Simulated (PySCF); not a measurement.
# CHSe (SMILES [CH]=[Se]): UPBE/STO-3G

What is the vertical ionisation energy of CHSe at UPBE/STO-3G? Input form: a Python script.

The calculation is run with PySCF 2.14.0.

16 further runs of the same task are left out: 6 that didn't finish, 10 set aside as unsound or not needed.

### 1 The system as given

CHSe: 3 atoms, total charge 0, spin state doublet. SMILES: `[CH]=[Se]`. Geometry: a GFN2-xTB relaxation, a rough one for these elements and not checked as a minimum.

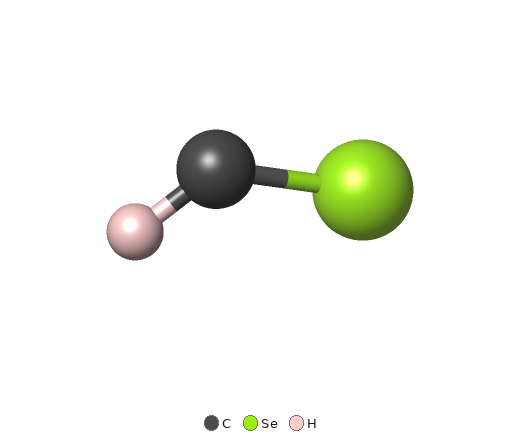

The structure, seen from a chosen angle (carbon dark grey, selenium green, hydrogen pink).

### 2 The energy at UPBE/STO-3G

Input file input.py:

```python
from pyscf import gto, dft

mol = gto.Mole()
mol.atom = 'C -0.361730 0.176040 -0.175970; Se 1.050190 0.631980 0.644060; H -0.688460 -0.808020 -0.468090'
mol.spin = 1
mol.max_memory = 1860
mol.charge = 0
mol.verbose = 4
mol.basis = 'sto-3g'
mol.build()

mf = dft.UKS(mol, xc='pbe')
mf.grids.level = 5
mf.conv_tol = 1e-10
mf.kernel()
if not mf.converged:
    mf = mf.newton().run(mf.mo_coeff, mf.mo_occ)

etot = mf.e_tot
print('E(%s) = %.9f' % ('PBE', etot))
```

Launch:

```console
$ OMP_NUM_THREADS=1 python input.py
```

What it wrote:

```text
PySCF version 2.14.0

[INPUT] num. atoms = 3
[INPUT] num. electrons = 41
[INPUT] charge = 0
[INPUT] spin (= nelec alpha-beta = 2S) = 1
[INPUT] symmetry False subgroup None
[INPUT] Mole.unit = angstrom
[INPUT] Symbol           X                Y                Z      unit          X                Y                Z       unit  Magmom
[INPUT]  1 C     -0.361730000000   0.176040000000  -0.175970000000 AA   -0.683570631039   0.332667386968  -0.332535106140 Bohr   0.0
[INPUT]  2 Se     1.050190000000   0.631980000000   0.644060000000 AA    1.984571478757   1.194269116203   1.217097007787 Bohr   0.0
[INPUT]  3 H     -0.688460000000  -0.808020000000  -0.468090000000 AA   -1.301000847718  -1.526936503171  -0.884561901648 Bohr   0.0

nuclear repulsion = 73.7761240118511
number of shells = 12
number of NR pGTOs = 72
number of NR cGTOs = 24
basis = sto-3g
ecp = {}

[... 37 lines left out ...]
WARN: HOMO -0.294897513764148 >= LUMO -0.294897513764152
[... 46 lines left out ...]
converged SCF energy = -2412.52578804819  <S^2> = 0.75577895  2S+1 = 2.0057706
E(PBE) = -2412.525788048
```

Run time: 4.5 s. Hardware: 1 thread of Arm Neoverse V1, shared host; peak memory 0.21 GiB.

### 3 The singlet cation at the same level

Input file job.py:

```python
from pyscf import gto, dft

mol = gto.M(
    atom='''
C       -0.361730       0.176040      -0.175970
Se       1.050190       0.631980       0.644060
H       -0.688460      -0.808020      -0.468090
''',
    max_memory=1860,
    charge=1,
    basis='sto-3g',
    verbose=4,
    spin=0,
)

myscf = dft.RKS(mol)
myscf.xc = 'pbe'
myscf.conv_tol = 1e-10
myscf.grids.level = 5
myscf.kernel()
if not myscf.converged:
    myscf = myscf.newton().run(myscf.mo_coeff, myscf.mo_occ)

e_final = myscf.e_tot
print(f'total energy: {e_final:.8f} hartree')
```

Launch:

```console
$ OMP_NUM_THREADS=1 python job.py
```

What it wrote:

```text
PySCF version 2.14.0

[INPUT] num. atoms = 3
[INPUT] num. electrons = 40
[INPUT] charge = 1
[INPUT] spin (= nelec alpha-beta = 2S) = 0
[INPUT] symmetry False subgroup None
[INPUT] Mole.unit = angstrom
[INPUT] Symbol           X                Y                Z      unit          X                Y                Z       unit  Magmom
[INPUT]  1 C     -0.361730000000   0.176040000000  -0.175970000000 AA   -0.683570631039   0.332667386968  -0.332535106140 Bohr   0.0
[INPUT]  2 Se     1.050190000000   0.631980000000   0.644060000000 AA    1.984571478757   1.194269116203   1.217097007787 Bohr   0.0
[INPUT]  3 H     -0.688460000000  -0.808020000000  -0.468090000000 AA   -1.301000847718  -1.526936503171  -0.884561901648 Bohr   0.0

nuclear repulsion = 73.7761240118511
number of shells = 12
number of NR pGTOs = 72
number of NR cGTOs = 24
basis = sto-3g
ecp = {}

******** <class 'pyscf.dft.rks.RKS'> ********
method = RKS
initial guess = minao
damping factor = 0
level_shift factor = 0
DIIS = <class 'pyscf.scf.diis.CDIIS'>
diis_start_cycle = 1
diis_space = 8
diis_damp = 0
SCF conv_tol = 1e-10
SCF conv_tol_grad = None
SCF max_cycles = 50
direct_scf = True
direct_scf_tol = 1e-13
XC library pyscf.dft.libxc version 7.0.0
    S. Lehtola, C. Steigemann, M. J.T. Oliveira, and M. A.L. Marques.,  SoftwareX 7, 1–5 (2018)
XC functionals = pbe
    J. P. Perdew, K. Burke, and M. Ernzerhof.,  Phys. Rev. Lett. 77, 3865 (1996)
    J. P. Perdew, K. Burke, and M. Ernzerhof.,  Phys. Rev. Lett. 78, 1396 (1997)
    J. P. Perdew, K. Burke, and M. Ernzerhof.,  Phys. Rev. Lett. 77, 3865 (1996)
    J. P. Perdew, K. Burke, and M. Ernzerhof.,  Phys. Rev. Lett. 78, 1396 (1997)
radial grids:
    Treutler-Ahlrichs [JCP 102, 346 (1995); DOI:10.1063/1.469408] (M4) radial grids

becke partition: Becke, JCP 88, 2547 (1988); DOI:10.1063/1.454033
pruning grids: <function nwchem_prune>
grids dens level: 5
symmetrized grids: False
atomic radii adjust function: <function treutler_atomic_radii_adjust>
small_rho_cutoff = 0
Set gradient conv threshold to 1e-05
Initial guess from minao.
tot grids = 111256
init E= -2409.66576179926
  HOMO = -0.483677287844873  LUMO = -0.29489751376415  gap/eV = 5.13696
cycle= 1 E= -2411.88923838401  delta_E= -2.22  |g|= 0.945  |ddm|= 2.41
  HOMO = -0.509606237146866  LUMO = -0.311970876856965  gap/eV = 5.37793
cycle= 2 E= -2409.76581090273  delta_E= 2.12  |g|= 1.81  |ddm|= 4.61
  HOMO = -0.521567913145555  LUMO = -0.347940602991058  gap/eV = 4.72464
cycle= 3 E= -2412.01384952773  delta_E= -2.25  |g|= 0.832  |ddm|= 4.45
  HOMO = -0.534529120088794  LUMO = -0.356570064674068  gap/eV = 4.84251
cycle= 4 E= -2411.97505362294  delta_E= 0.0388  |g|= 0.866  |ddm|= 0.163
  HOMO = -0.536182219751805  LUMO = -0.355827464307578  gap/eV = 4.90770
cycle= 5 E= -2411.95593863625  delta_E= 0.0191  |g|= 0.884  |ddm|= 0.0481
  HOMO = -0.538856432607801  LUMO = -0.364381698560737  gap/eV = 4.74770
cycle= 6 E= -2411.9669630178  delta_E= -0.011  |g|= 0.875  |ddm|= 0.0436
  HOMO = -0.54951814285964  LUMO = -0.35359376360881  gap/eV = 5.33137
cycle= 7 E= -2411.85860719882  delta_E= 0.108  |g|= 0.972  |ddm|= 0.245
  HOMO = -0.551838114945023  LUMO = -0.352609442015237  gap/eV = 5.42129
cycle= 8 E= -2411.84304105087  delta_E= 0.0156  |g|= 0.983  |ddm|= 0.0354
  HOMO = -0.54165421808285  LUMO = -0.376935145859496  gap/eV = 4.48223
cycle= 9 E= -2412.07012886173  delta_E= -0.227  |g|= 0.745  |ddm|= 0.487
  HOMO = -0.541358417131364  LUMO = -0.403950009604615  gap/eV = 3.73907
cycle= 10 E= -2412.28732796281  delta_E= -0.217  |g|= 0.0589  |ddm|= 0.948
  HOMO = -0.542290335940065  LUMO = -0.405880224376115  gap/eV = 3.71191
cycle= 11 E= -2412.28852571885  delta_E= -0.0012  |g|= 0.0125  |ddm|= 0.103
  HOMO = -0.542401704656306  LUMO = -0.40603111900791  gap/eV = 3.71083
cycle= 12 E= -2412.28859701908  delta_E= -7.13e-05  |g|= 0.00289  |ddm|= 0.0248
  HOMO = -0.54236474988781  LUMO = -0.406035582350282  gap/eV = 3.70971
cycle= 13 E= -2412.28859976791  delta_E= -2.75e-06  |g|= 0.00047  |ddm|= 0.00427
  HOMO = -0.542372748188775  LUMO = -0.406029195456983  gap/eV = 3.71010
cycle= 14 E= -2412.28859984856  delta_E= -8.07e-08  |g|= 6.44e-05  |ddm|= 0.000648
  HOMO = -0.542371673862351  LUMO = -0.406027334544054  gap/eV = 3.71012
cycle= 15 E= -2412.2885998499  delta_E= -1.34e-09  |g|= 8.11e-06  |ddm|= 6.69e-05
  HOMO = -0.542371760394961  LUMO = -0.40602734593442  gap/eV = 3.71012
cycle= 16 E= -2412.28859984992  delta_E= -2.18e-11  |g|= 4.97e-08  |ddm|= 1.01e-05
  HOMO = -0.542371758160129  LUMO = -0.406027341093948  gap/eV = 3.71012
Extra cycle  E= -2412.28859984992  delta_E= 9.09e-13  |g|= 2.89e-07  |ddm|= 4.11e-07
converged SCF energy = -2412.28859984992
total energy: -2412.28859985 hartree
```

Wall time 4.2 s (1 thread of Arm Neoverse V1, shared host); peak memory 0.2 GiB.

### 4 What came out

Level: UPBE/STO-3G.

```
                                          quantity           value
                        doublet CHSe: total energy  -2412.52579 Eh
                       doublet CHSe: dipole moment          0.86 D
  doublet CHSe: HOMO energy (highest over α and β)        -1.75 eV
   doublet CHSe: LUMO energy (lowest over α and β)        -0.62 eV
                                doublet CHSe: ⟨S²⟩           0.756
                      singlet cation: total energy  -2412.28860 Eh
                       singlet cation: HOMO energy       -14.76 eV
                       singlet cation: LUMO energy       -11.05 eV
                     singlet cation: HOMO–LUMO gap         3.71 eV
vertical ionisation energy (to the singlet cation)        6.454 eV
```

The vertical ionisation energy comes to 6.45 eV (149 kcal/mol). Only the singlet of the ionised species was computed; a triplet could lie lower. In a minimal basis such a difference can be off by several eV, whatever the method. Mulliken charges (doublet CHSe) run from -0.22 on C1 to +0.12 on Se2.
